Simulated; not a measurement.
# Neighbours in EuF₂, shell by shell

EuF₂, cubic, space group Fm3̄m (No. 225); a = 5.761 Å. This is the relaxed structure, by PBEsol.

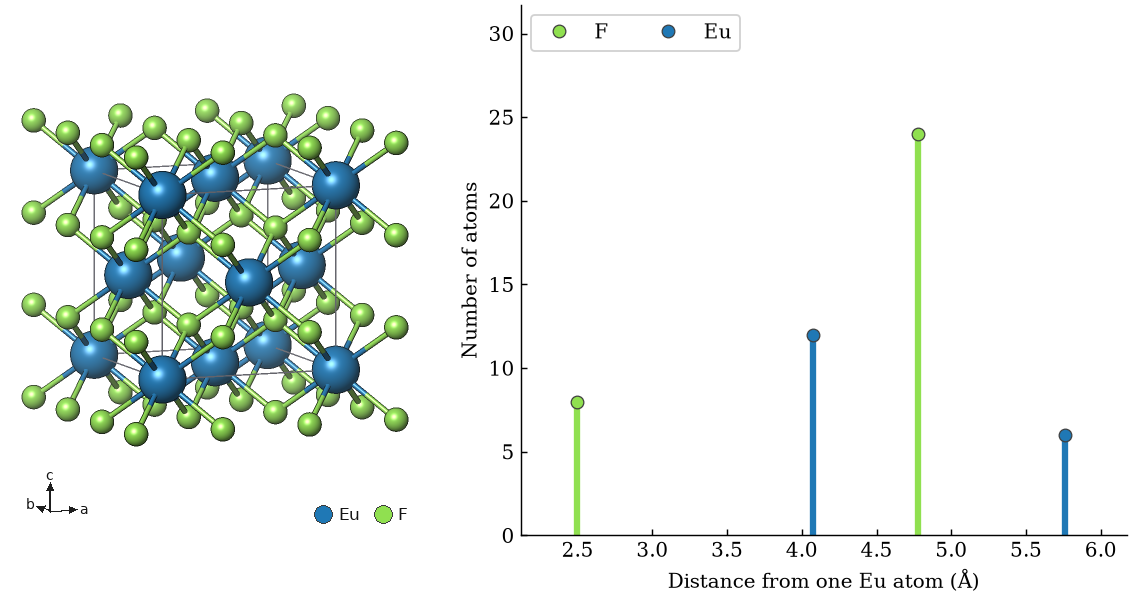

Counting outward from one Eu, the atoms come in shells: 8 F at 2.49 Å, 12 Eu at 4.07 Å, 24 F at 4.78 Å and 6 Eu at 5.76 Å. A pair distribution function has its peaks at these distances, each broadened by the atoms' motion. The nearest other Eu atoms lie 4.07 Å away, 1.63 times as far as the first shell.

| distance (Å) | element | atoms |
| --- | --- | --- |
| 2.495 | F | 8 |
| 4.074 | Eu | 12 |
| 4.777 | F | 24 |
| 5.761 | Eu | 6 |

Run time: 11 s on 4 threads of Arm Neoverse V2, shared host (cell relaxation, PBEsol, spin-polarised, EuF2, 3 atoms, k-mesh 16×16×16, cutoff 420 eV).
